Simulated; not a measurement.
# Band structure of SrBiClO₂

A single layer of SrBiClO₂ with an oblique cell, 3.7 Å from its lowest to its highest nuclei, a = 5.657 Å and b = 8.944 Å in the plane at 18.4°. The bands below were computed with PBE (a plane-wave cutoff of 420 eV and 15 × 15 × 1 k-points). Zero is the top of the valence band.

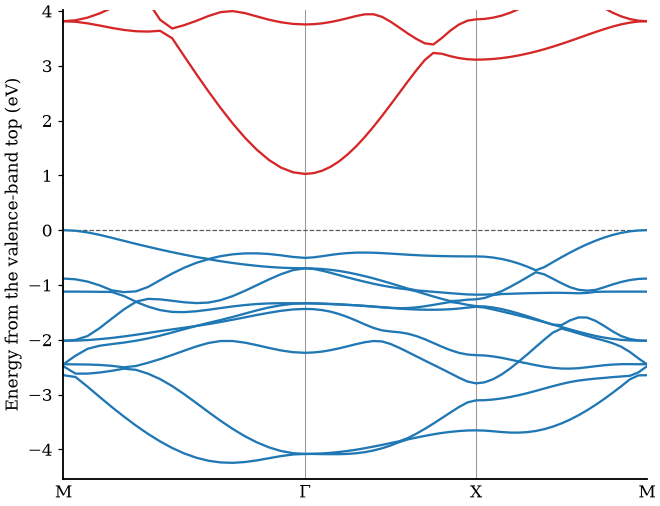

On the lines shown, the highest filled state is at M, the lowest empty one at Γ. That makes an indirect gap of 1.03 eV. Vertical transitions start at 1.53 eV, at Γ. The uppermost set of filled bands, nine in number, spans 4.2 eV on these lines. PBE as a rule gives too small a gap, so the measured one is probably larger. Spin–orbit coupling is left out.

| point | highest filled (eV) | lowest empty (eV) | difference (eV) |
| --- | --- | --- | --- |
| M | 0.00 | 3.81 | 3.81 |
| Γ | −0.51 | 1.03 | 1.53 |
| X | −0.48 | 3.11 | 3.59 |

Measured cost: 14 s on 4 threads of AMD EPYC 9R45 (Zen 5), shared host (SCF and bands, PBE, SrBiClO2, 5 atoms, k-mesh 15×15×1, cutoff 420 eV).
